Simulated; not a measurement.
**C_Si (−1) in a 126-atom cell of Si3N4 (P6_3/m)**

One charge state (−1) of a substitutional impurity in Si3N4 (P6_3/m), run in a cell of 126 host atoms with 1 Si taken out and 1 C put in.

Main program and level: unnamed code; plane-wave PAW DFT, PBEsol; relaxation and single points of a defect supercell at fixed charge in a uniform background.

### 1. Set-up

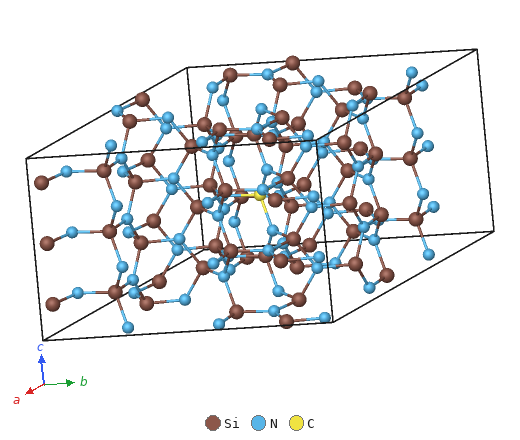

The starting structure, seen slightly off an axis (silicon brown, nitrogen blue, carbon yellow). Some periodic images of atoms are drawn too.

The cell holds 126 atoms: 53 Si, 72 N and 1 C. Its edges and angles: a = 13.206 Å, b = 13.206 Å, c = 8.731 Å, α = 90.0°, β = 90.0°, γ = 120.0°. It derives from Si3N4 (space group P6_3/m). Nearest the centre at fractional (0.353, 0.473, 0.583): C44 at 0.00 Å, N62 at 1.73 Å, N113 at 1.74 Å, N71 at 1.74 Å, N67 at 1.74 Å, Si86 at 2.91 Å, Si2 at 2.91 Å, Si56 at 3.00 Å. The cell carries charge −1.

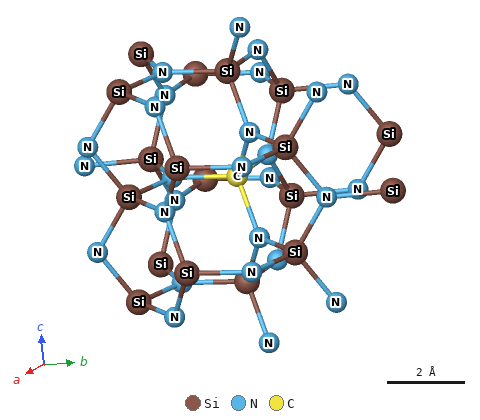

The atoms within 5 Å of the centre.

Screening for the image-charge correction: ε∞ = (4.29, 4.29, 4.37), ε0 = (8.29, 8.29, 8.25), from a response run on this crystal (DFPT, PBEsol) at that run's own cell.

The cell's shortest repeat is 8.7 Å.

The run is spin-polarised, with the moment locked to 1 μB.

### 2. Relaxing the atoms, PBEsol

Each atom starts 0.05 Å or so off its site in a random direction: a symmetric start keeps its symmetry, and would miss off-centre moves and Jahn–Teller distortions. Forces are taken at one point at (¼, ¼, ¼). The cell holds 1 electron more than the neutral one, with a uniform background that keeps it neutral on the whole. The electron count is odd, so at least one spin is unpaired; this run locks the moment at 1 μB.

qm1_M1.relax/input.yaml

```yaml
crystal:
  lattice:
    - [11.43668588, 6.60297367, 0.0]
    - [-11.43668588, 6.60297367, 0.0]
    - [0.0, 0.0, 2.91025578]
  atoms:
    - { symbol: Si, position: [0.01950046, 0.80655545, 0.75] }
    - { symbol: Si, position: [0.3528338, 0.47322211, 0.75] }
    - { symbol: Si, position: [0.68616713, 0.13988878, 0.75] }
    - { symbol: Si, position: [0.21294502, 0.01950046, 0.25] }
    - { symbol: Si, position: [0.54627835, 0.68616713, 0.25] }
    - { symbol: Si, position: [0.87961168, 0.3528338, 0.25] }
    - { symbol: Si, position: [0.13988878, 0.45372165, 0.25] }
    - { symbol: Si, position: [0.47322211, 0.12038832, 0.25] }
    - { symbol: Si, position: [0.80655545, 0.78705498, 0.25] }
    - { symbol: Si, position: [0.19344455, 0.21294502, 0.75] }
    - { symbol: Si, position: [0.52677789, 0.87961168, 0.75] }
    - { symbol: Si, position: [0.86011122, 0.54627835, 0.75] }
    - { symbol: Si, position: [0.12038832, 0.6471662, 0.75] }
    - { symbol: Si, position: [0.45372165, 0.31383287, 0.75] }
    - { symbol: Si, position: [0.78705498, 0.98049954, 0.75] }
    - { symbol: Si, position: [0.31383287, 0.86011122, 0.25] }
    - { symbol: Si, position: [0.6471662, 0.52677789, 0.25] }
    - { symbol: Si, position: [0.98049954, 0.19344455, 0.25] }
    - { symbol: "N", position: [0.0, 0.66666667, 0.75] }
    - { symbol: "N", position: [0.33333333, 0.33333333, 0.75] }
    - { symbol: "N", position: [0.66666667, 0.0, 0.75] }
    - { symbol: "N", position: [0.0, 0.33333333, 0.25] }
    - { symbol: "N", position: [0.33333333, 0.0, 0.25] }
    - { symbol: "N", position: [0.66666667, 0.66666667, 0.25] }
    - { symbol: "N", position: [0.21345843, 0.45653274, 0.75] }
    - { symbol: "N", position: [0.54679176, 0.12319941, 0.75] }
    - { symbol: "N", position: [0.8801251, 0.78986608, 0.75] }
    - { symbol: "N", position: [0.09025902, 0.8801251, 0.25] }
    - { symbol: "N", position: [0.42359235, 0.54679176, 0.25] }
    - { symbol: "N", position: [0.75692569, 0.21345843, 0.25] }
    - { symbol: "N", position: [0.12319941, 0.57640765, 0.25] }
    - { symbol: "N", position: [0.45653274, 0.24307431, 0.25] }
    - { symbol: "N", position: [0.78986608, 0.90974098, 0.25] }
    - { symbol: "N", position: [0.21013392, 0.09025902, 0.75] }
    - { symbol: "N", position: [0.54346726, 0.75692569, 0.75] }
    - { symbol: "N", position: [0.87680059, 0.42359235, 0.75] }
    - { symbol: "N", position: [0.1198749, 0.21013392, 0.25] }
    - { symbol: "N", position: [0.45320824, 0.87680059, 0.25] }
    - { symbol: "N", position: [0.78654157, 0.54346726, 0.25] }
    - { symbol: "N", position: [0.24307431, 0.78654157, 0.75] }
    - { symbol: "N", position: [0.57640765, 0.45320824, 0.75] }
    - { symbol: "N", position: [0.90974098, 0.1198749, 0.75] }
  supercell: [1, 1, 3]
  defects: [{ substitution: { at: 43, symbol: C } }]
total_charge: -1
basis:
  ecutwfc: 420
  xc_grid: 2
hamiltonian:
  xc: pbesol
  pseudopotentials: { kind: paw, paw: { folder: soft_1 }, xc_functional: pbe }
kpoints:
  mp_grid: { grid: [1, 1, 1], shift: [0.25, 0.25, 0.25] }
magnetization:
  spin_polarized: true
  initial_magnetization: 1
  spin_locking: { lock_magnetization: hard }
scf:
  occupations: { method: fixed }
  max_iter: 80
output:
  forces: true
  charged_corrections: { epsilon: [4.29, 4.29, 4.37], static_epsilon: [8.29, 8.29, 8.25] }
relax:
  f_tol: 0.02
  max_steps: 80
  random_displacement: { amplitude: 0.05, seed: 344 }
checkpoint:
  write: "../qm1_M1.relax.run"
  compress: false
  write_wavefunctions: true
  write_every: 100000
```

Launch:

```sh
> dft run input.yaml --threads 8 --pin off --max-ram 22609MiB --backend cpu --events-out ev --progress --plain --runs-dir out
```

Numbers of over 12 decimals in the logs are rounded to 6 here.

What it wrote:

```text
[... repeated set-up lines and file paths are left out, and long positions are rounded to six places ...]
Engine: dft, aarch64-unknown-linux-gnu
Pseudopotentials: kind: paw
Pseudopotential: Si, paw, valence charge 4, recommended cutoff 420 eV (normal), soft_1/Si.paw
Pseudopotential: N, paw, valence charge 5, recommended cutoff 420 eV (normal), soft_1/N.paw
Pseudopotential: C, paw, valence charge 4, recommended cutoff 420 eV (normal), soft_1/C.paw
Functional definition: PBEsol
  exchange = pbesol_x
  correlation = pbesol_c
Crystal: 126 atoms, lattice volume = 1318.628 Å³
Basis set: ecut = 420 eV, 25805 PW (Γ), exchange–correlation on 180×180×120 points (8 copies of the dense FFT grid, shifted against one another)
Bands: 415, of which v1, the nominal top of the filled ones, is band 289 counted from 1 (288 counted from 0)
Symmetry: 1 space group operations
k-points: 1
Non-local potential: Si, projectors of the file, l = 0: 2, l = 1: 2, l = 2: 1
Non-local potential: N, projectors of the file, l = 0: 2, l = 1: 2, l = 2: 1
Non-local potential: C, projectors of the file, l = 0: 2, l = 1: 2, l = 2: 1
PAW form: soft (Blöchl's): semilocal exchange-correlation on the pseudo side does not see the compensation charge
PAW frozen core: Si, regenerated for the run's functional, and the local potential with it (the file was generated under x = pbe(κ = 0.804, μ = 0.219515), c = pbe(β = 0.066725))
PAW frozen core: N, regenerated for the run's functional, and the local potential with it (the file was generated under x = pbe(κ = 0.804, μ = 0.219515), c = pbe(β = 0.066725))
PAW frozen core: C, regenerated for the run's functional, and the local potential with it (the file was generated under x = pbe(κ = 0.804, μ = 0.219515), c = pbe(β = 0.066725))
PAW one-centre angular grid: Si, 110 points (default); XC on 64 Gauss nodes
PAW one-centre angular grid: N, 110 points (default); XC on 64 Gauss nodes
PAW one-centre angular grid: C, 110 points (default); XC on 64 Gauss nodes
Initial density: superposition of atomic densities (chi_scale 0.1, normalization cell, long waves kept (reshape's long-wave potential 0.19 eV rms))
Starting moments: Σ|m| = 1 μB on 126 of 126 sites
Initial wavefunctions: pseudopotential atomic-orbital guess
Functional: x = pbesol(κ = 0.804, μ = 0.123457), c = pbesol(β = 0.046)
SCF iter   1: F=—  HF=-60659.068694 eV  |F-HF|=—  |Δ(HF+E_count)|=         —  Δρ=7.32e-2 (↑7.25e-2 ↓7.32e-2)  dr2=2.94e2  dr2_m=8.42e-2  M=1.000 μB ∫|m|=1.008 μB  β_m=0.30  ethr=3.10e-3  ⟨swp⟩=6.0  Hψ=3310  notcnv=0  defer=241
preconditioner: auto → Resta (q_TF=auto, 2.377 Å⁻¹)  ε∞=3.6  [insulator: Δε(μ)=0.613 eV  Ē_g=15.284 eV  n_scr=282 (ndim 8)  ℏωp=24.6 eV  f_vac=0.010  ε∞_Penn≈3.6]
spin=Collinear: Resta preconditioning applied to the charge; magnetization (m = ρ↑ − ρ↓) channel mixes plain (no charge-response kernel on spin).
SCF iter   2: F=—  HF=-60588.116753 eV  |F-HF|=—  |Δ(HF+E_count)|=    7.10e1  Δρ=3.76e-2 (↑3.71e-2 ↓3.76e-2)  dr2=7.42e1  dr2_m=4.60e-2  M=1.000 μB ∫|m|=1.010 μB  β_m=0.44  ethr=3.10e-3  ⟨swp⟩=3.0  Hψ=1441  notcnv=0  defer=243
SCF iter   3: F=—  HF=-60567.282166 eV  |F-HF|=—  |Δ(HF+E_count)|=    2.08e1  Δρ=1.40e-2 (↑1.39e-2 ↓1.40e-2)  dr2=5.19e0  dr2_m=8.65e-3  M=1.000 μB ∫|m|=1.066 μB  β_m=0.70  ethr=3.10e-3  ⟨swp⟩=3.0  Hψ=1298  notcnv=0  defer=246
SCF iter   4: F=—  HF=-60566.417704 eV  |F-HF|=—  |Δ(HF+E_count)|=   8.64e-1  Δρ=1.75e-3 (↑1.75e-3 ↓1.70e-3)  dr2=1.73e-1  dr2_m=1.07e-4  M=1.000 μB ∫|m|=1.067 μB  β_m=0.67  ethr=8.99e-4  ⟨swp⟩=2.0  Hψ=852  notcnv=0  defer=247
SCF iter   5: F=—  HF=-60566.433021 eV  |F-HF|=—  |Δ(HF+E_count)|=   1.53e-2  Δρ=7.73e-4 (↑7.60e-4 ↓7.73e-4)  dr2=3.56e-2  dr2_m=5.77e-5  M=1.000 μB ∫|m|=1.057 μB  β_m=0.77  ethr=2.99e-5  ⟨swp⟩=3.0  Hψ=1103  notcnv=0  defer=249
SCF iter   6: F=—  HF=-60566.447856 eV  |F-HF|=—  |Δ(HF+E_count)|=   1.48e-2  Δρ=3.41e-4 (↑3.41e-4 ↓3.36e-4)  dr2=7.39e-3  dr2_m=1.03e-5  M=1.000 μB ∫|m|=1.052 μB  β_m=0.88  ethr=6.17e-6  ⟨swp⟩=2.5  Hψ=1030  notcnv=0  defer=249
SCF iter   7: F=—  HF=-60566.452928 eV  |F-HF|=—  |Δ(HF+E_count)|=   5.07e-3  Δρ=1.37e-4 (↑1.37e-4 ↓1.32e-4)  dr2=1.35e-3  dr2_m=2.85e-6  M=1.000 μB ∫|m|=1.050 μB  β_m=0.84  ethr=1.28e-6  ⟨swp⟩=2.0  Hψ=1281  notcnv=0  defer=249
SCF iter   8: F=—  HF=-60566.453597 eV  |F-HF|=—  |Δ(HF+E_count)|=   6.69e-4  Δρ=6.14e-5 (↑6.14e-5 ↓5.99e-5)  dr2=2.45e-4  dr2_m=4.73e-7  M=1.000 μB ∫|m|=1.050 μB  β_m=0.82  ethr=2.34e-7  ⟨swp⟩=2.5  Hψ=1087  notcnv=0  defer=249
SCF iter   9: F=—  HF=-60566.453787 eV  |F-HF|=—  |Δ(HF+E_count)|=   1.91e-4  Δρ=1.76e-5 (↑1.76e-5 ↓1.72e-5)  dr2=2.44e-5  dr2_m=4.54e-8  M=1.000 μB ∫|m|=1.050 μB  β_m=0.84  ethr=4.24e-8  ⟨swp⟩=2.5  Hψ=1061  notcnv=0  defer=249
SCF iter  10: F=-60566.453822 eV  HF=-60566.453824 eV  |F-HF|=2.09e-6  |Δ(HF+E_count)|=   3.64e-5  Δρ=1.13e-5 (↑1.13e-5 ↓1.02e-5)  dr2=7.19e-6  dr2_m=4.19e-8  M=1.000 μB ∫|m|=1.050 μB  ethr=1.73e-9  ⟨swp⟩=4.5  Hψ=2432  notcnv=0
SCF 1 converged in 10 iterations: F = -60566.453822 eV  dr2 = 7.19e-6
  greatest PAW one-centre occupation: 0.799 electrons in one spin orbital (limit 2), on the C atom at site 43 (counted from 0), in its partial waves of l = 0
relax step   1: F+E_penalty+E_count = -60566.45382180 eV  Δ(F+E_penalty+E_count) = +0.000e0 eV  max|allowed force component| = 3.201e0 eV/Å  Δτ_max = 0.0000 Å  (10 SCF iters, dr2 threshold 1.00e-5 eV, accepted)
[... the SCF cycles and remarks between the steps are left out from here to the last step ...]
relax step   2: F+E_penalty+E_count = -60570.10323618 eV  Δ(F+E_penalty+E_count) = -3.649e0 eV  max|allowed force component| = 1.797e0 eV/Å  Δτ_max = 0.0774 Å  (6 SCF iters, dr2 threshold 1.00e-4 eV, accepted)
relax step   3: F+E_penalty+E_count = -60572.22745729 eV  Δ(F+E_penalty+E_count) = -2.124e0 eV  max|allowed force component| = 7.074e-1 eV/Å  Δτ_max = 0.1692 Å  (6 SCF iters, dr2 threshold 1.00e-4 eV, accepted)
relax step   4: F+E_penalty+E_count = -60572.33894368 eV  Δ(F+E_penalty+E_count) = -1.115e-1 eV  max|allowed force component| = 3.766e-1 eV/Å  Δτ_max = 0.0433 Å  (5 SCF iters, dr2 threshold 7.75e-5 eV, accepted)
relax step   5: F+E_penalty+E_count = -60572.29221341 eV  Δ(F+E_penalty+E_count) = +4.673e-2 eV  max|allowed force component| = 4.543e-1 eV/Å  Δτ_max = 0.0717 Å  (6 SCF iters, dr2 threshold 2.20e-5 eV, rejected (line search))
relax step   6: F+E_penalty+E_count = -60572.38674852 eV  Δ(F+E_penalty+E_count) = -4.780e-2 eV  max|allowed force component| = 2.208e-1 eV/Å  Δτ_max = 0.0349 Å  (9 SCF iters, accepted)
relax step   7: F+E_penalty+E_count = -60572.39763535 eV  Δ(F+E_penalty+E_count) = -1.089e-2 eV  max|allowed force component| = 4.451e-1 eV/Å  Δτ_max = 0.0799 Å  (7 SCF iters, dr2 threshold 1.38e-5 eV, accepted)
relax step   8: F+E_penalty+E_count = -60572.42318777 eV  Δ(F+E_penalty+E_count) = -2.555e-2 eV  max|allowed force component| = 2.257e-1 eV/Å  Δτ_max = 0.0323 Å  (5 SCF iters, dr2 threshold 6.81e-5 eV, accepted)
relax step   9: F+E_penalty+E_count = -60572.44198077 eV  Δ(F+E_penalty+E_count) = -1.879e-2 eV  max|allowed force component| = 3.650e-1 eV/Å  Δτ_max = 0.0141 Å  (6 SCF iters, dr2 threshold 1.31e-5 eV, accepted)
relax step  10: F+E_penalty+E_count = -60572.48033709 eV  Δ(F+E_penalty+E_count) = -3.836e-2 eV  max|allowed force component| = 4.512e-1 eV/Å  Δτ_max = 0.0206 Å  (5 SCF iters, dr2 threshold 3.42e-5 eV, accepted)
relax step  11: F+E_penalty+E_count = -60572.52650791 eV  Δ(F+E_penalty+E_count) = -4.617e-2 eV  max|allowed force component| = 3.341e-1 eV/Å  Δτ_max = 0.0257 Å  (5 SCF iters, dr2 threshold 1.00e-4 eV, accepted)
relax step  12: F+E_penalty+E_count = -60572.37706048 eV  Δ(F+E_penalty+E_count) = +1.494e-1 eV  max|allowed force component| = 1.357e0 eV/Å  Δτ_max = 0.0979 Å  (6 SCF iters, dr2 threshold 6.12e-5 eV, rejected (line search))
relax step  13: F+E_penalty+E_count = -60572.54827301 eV  Δ(F+E_penalty+E_count) = -2.177e-2 eV  max|allowed force component| = 1.660e-1 eV/Å  Δτ_max = 0.0238 Å  (8 SCF iters, accepted)
relax step  14: F+E_penalty+E_count = -60572.54653444 eV  Δ(F+E_penalty+E_count) = +1.739e-3 eV  max|allowed force component| = 1.878e-1 eV/Å  Δτ_max = 0.0269 Å  (6 SCF iters, dr2 threshold 6.80e-6 eV, rejected (line search))
relax step  15: F+E_penalty+E_count = -60572.55196252 eV  Δ(F+E_penalty+E_count) = -3.690e-3 eV  max|allowed force component| = 3.039e-2 eV/Å  Δτ_max = 0.0131 Å  (7 SCF iters, accepted)
relax step  16: F+E_penalty+E_count = -60572.55193043 eV  Δ(F+E_penalty+E_count) = +3.209e-5 eV  max|allowed force component| = 2.548e-2 eV/Å  Δτ_max = 0.0022 Å  (6 SCF iters, rejected (line search))
SCF iter   1: F=—  HF=-60572.552615 eV  |F-HF|=—  |Δ(HF+E_count)|=         —  Δρ=5.77e-5 (↑5.77e-5 ↓5.75e-5)  dr2=1.46e-4  dr2_m=2.70e-7  M=1.000 μB ∫|m|=1.061 μB  β_m=0.30  ethr=2.70e-7  ⟨swp⟩=4.0  Hψ=1587  notcnv=0  defer=249
SCF iter   2: F=—  HF=-60572.552594 eV  |F-HF|=—  |Δ(HF+E_count)|=   2.15e-5  Δρ=3.88e-5 (↑3.88e-5 ↓3.87e-5)  dr2=6.18e-5  dr2_m=1.47e-7  M=1.000 μB ∫|m|=1.061 μB  β_m=0.56  ethr=2.53e-8  ⟨swp⟩=1.5  Hψ=847  notcnv=0  defer=244
SCF iter   3: F=—  HF=-60572.552091 eV  |F-HF|=—  |Δ(HF+E_count)|=   5.03e-4  Δρ=7.28e-6 (↑7.28e-6 ↓7.26e-6)  dr2=1.89e-6  dr2_m=9.69e-9  M=1.000 μB ∫|m|=1.061 μB  β_m=0.61  ethr=1.07e-8  ⟨swp⟩=2.0  Hψ=1019  notcnv=0  defer=244
SCF iter   4: F=—  HF=-60572.552090 eV  |F-HF|=—  |Δ(HF+E_count)|=   3.12e-7  Δρ=2.36e-6 (↑2.34e-6 ↓2.36e-6)  dr2=2.93e-7  dr2_m=1.00e-9  M=1.000 μB ∫|m|=1.061 μB  β_m=0.74  ethr=3.28e-10  ⟨swp⟩=2.0  Hψ=1163  notcnv=0  defer=244
SCF iter   5: F=-60572.552090 eV  HF=-60572.552090 eV  |F-HF|=2.35e-8  |Δ(HF+E_count)|=   9.42e-9  Δρ=9.20e-7 (↑9.10e-7 ↓9.20e-7)  dr2=4.70e-8  dr2_m=3.94e-11  M=1.000 μB ∫|m|=1.061 μB  ethr=1.73e-11  ⟨swp⟩=4.0  Hψ=2425  notcnv=0
SCF 17 converged in 5 iterations: F = -60572.552090 eV  dr2 = 4.70e-8
relax step  17: F+E_penalty+E_count = -60572.55209021 eV  Δ(F+E_penalty+E_count) = -1.277e-4 eV  max|allowed force component| = 2.149e-3 eV/Å  Δτ_max = 0.0011 Å  (5 SCF iters, accepted)
NSCF: frozen V_eff on 1 k-points
the band table was solved once a step of the walk had ended and its energy, with any forces and stress, was formed, with the checks that follow a solve (4201 applications of the Hamiltonian). They found nothing against the state; [...]
SCF converged after 5 iterations
Magnetization: 1.0000 μB (289.0000 up, 288.0000 down)
Absolute magnetization: 1.0614 μB (∫|ρ↑−ρ↓|, with the PAW one-centre terms)
Spin contamination: 0.0019 ħ² per cell (⟨S²⟩ above its minimum at these occupations)
Per-site moments (μB) at R_I (Å): [(5.582836370936301e-5, 0.718013), (0.013601, 0.708235), (7.482452789966593e-5, 0.717196), [... 123 left out ...]
Free energy (F): -60572.552090 eV
Harris-Foulkes:  -60572.552090 eV  (|F-HF|=2.35e-8)
Internal energy: -60572.552090 eV  (E = F + TS)
E sigma→0 (E₀):  -60572.552090 eV
Fermi energy:    10.989667 (↑ 10.989667, ↓ 7.991108) eV
--- Per-component energies (eV) ---
  E_band       = 454.858379
  E_kinetic    = 11980.937998
  E_local      = -18386.169444  (includes V_loc(G=0)·N_el)
  E_nonlocal   = 3670.072487
  E_hartree    = 6465.829464
  E_xc         = -7364.444329
  E_vxc        = -8141.412485  (∫ρ·V_xc dr)
  E_paw        = -35389.773439  (= ΣΔE_a)
  E_vpaw       = -1600.287576  (= ΣTr[D̂ρ^β])
  E_aug_tail   = 0.064170  (compensation charges beyond the density's cutoff)
  E_ewald      = -21552.785930
  E_core_change = 3.716932  (= ΣΔE_core)
  E_smearing   = -0.000000  (= −TS)
  E_closure    = 0.000000  (closes the sum)
  E_deformation_potential = -16.180216  (in the stress; not in F)
  Σ components = -60572.552090   (vs F -60572.552090, Δ=0.00e0)
--- Forces (eV/Å), atoms counted from 1 ---
  atom   1  Si     0.00018249     0.00003581    -0.00005454
  atom   2  Si     0.00055103    -0.00166220    -0.00017385
  [... 41 atoms left out ...]
  atom  44  C     -0.00099254    -0.00044021     0.00214953
  [... 2 atoms left out ...]
  atom  47  Si     0.00075273     0.00030976     0.00065095
  [... 4 atoms left out ...]
  atom  52  Si    -0.00050979     0.00016804    -0.00040987
  [... 3 atoms left out ...]
  atom  56  Si     0.00021098     0.00042964    -0.00035626
  [... 5 atoms left out ...]
  atom  62  N     -0.00036254     0.00126970    -0.00102999
  [... 4 atoms left out ...]
  atom  67  N     -0.00069912    -0.00101465    -0.00134068
  [... 3 atoms left out ...]
  atom  71  N      0.00032043    -0.00150804     0.00035978
  [... 14 atoms left out ...]
  atom  86  Si     0.00014346     0.00014743    -0.00087058
  [... 26 atoms left out ...]
  atom 113  N      0.00039292     0.00045094    -0.00094373
  [... 13 atoms left out ...]
  max |Σ_I F_I| component: 9.45e-5 eV/Å
--- Charged-cell corrections in eV (Makov–Payne, q = -1.000 e, ε = [8.290, 8.290, 8.250]) ---
  F (periodic)     = -60572.552090  (uncorrected; the corrections below are reported, never added to it)
  E_corr1          = +0.218289  (monopole, q²α_M/2ε̄L, of the cell on which ε is isotropic)
  F Makov-Payne    = -60572.333801  (F + E_corr1; no measured alignment; for a localised charge, not one spread in a band: unchecked)
  no potential alignment in this run, which stands beside a crystal: run the host's input off dft write-host-input, and read the two finished runs by dft place-levels (neither reads a slab, a wire or a sheet, whose cell leaves a vacuum)
--- Band table (eV) ---
  k-point 0 ↑: bands = ["-10.5581", "-9.8467", "-9.7429", "-9.5184", [... 407 left out ...] "17.0255", "17.0631", "17.0930", "17.1065"]
  k-point 0 ↓: bands = ["-10.4994", "-9.8429", "-9.7418", "-9.5111", [... 407 left out ...] "17.0392", "17.0755", "17.1040", "17.1193"]
--- Relaxed structure (17 steps of the walk, 13 accepted, 0 SCFs on fresh bases) ---
  F+E_penalty+E_count = -60572.55209021 eV   max|allowed force component| = 2.149e-3 eV/Å
  atoms:
    - { symbol: Si, position: [0.019545, 0.807385, 0.250694] }
    - { symbol: Si, position: [0.350441, 0.469789, 0.258063] }
    [... 41 atoms left out ...]
    - { symbol: C, position: [0.346831, 0.468880, 0.575117] }
    [... 2 atoms left out ...]
    - { symbol: Si, position: [0.536733, 0.677519, 0.426610] }
    [... 4 atoms left out ...]
    - { symbol: Si, position: [0.196293, 0.221240, 0.581882] }
    [... 3 atoms left out ...]
    - { symbol: Si, position: [0.451171, 0.319210, 0.582698] }
    [... 5 atoms left out ...]
    - { symbol: N, position: [0.333844, 0.347160, 0.577435] }
    [... 4 atoms left out ...]
    - { symbol: N, position: [0.223297, 0.452508, 0.579043] }
    [... 3 atoms left out ...]
    - { symbol: N, position: [0.411512, 0.535132, 0.435082] }
    [... 14 atoms left out ...]
    - { symbol: Si, position: [0.365396, 0.482004, 0.907764] }
    [... 26 atoms left out ...]
    - { symbol: N, position: [0.408810, 0.531184, 0.715733] }
    [... 13 atoms left out ...]
```

It took 8.4 min on 8 threads of Arm Neoverse V2, shared host; peak memory 5.6 GiB; 64 min of CPU time.

(Continued in part 2 of 2.)

[Logs are printed without paths, hosts, clocks, repeated set-up lines and the standing remarks that a program may print on its own settings, such as how far it seeks lower states.]

[Hosts, paths, dates, database ids (printed as entryN), source tags and the programs' standing remarks are cut or masked in the printed files.]

[A defect's name tells the site on which it was built; relaxed atoms can leave that site.]

[For some hosts the program warned that the k-mesh of the response run may be too coarse for force constants and the static dielectric constant; such warnings are not shown here.]
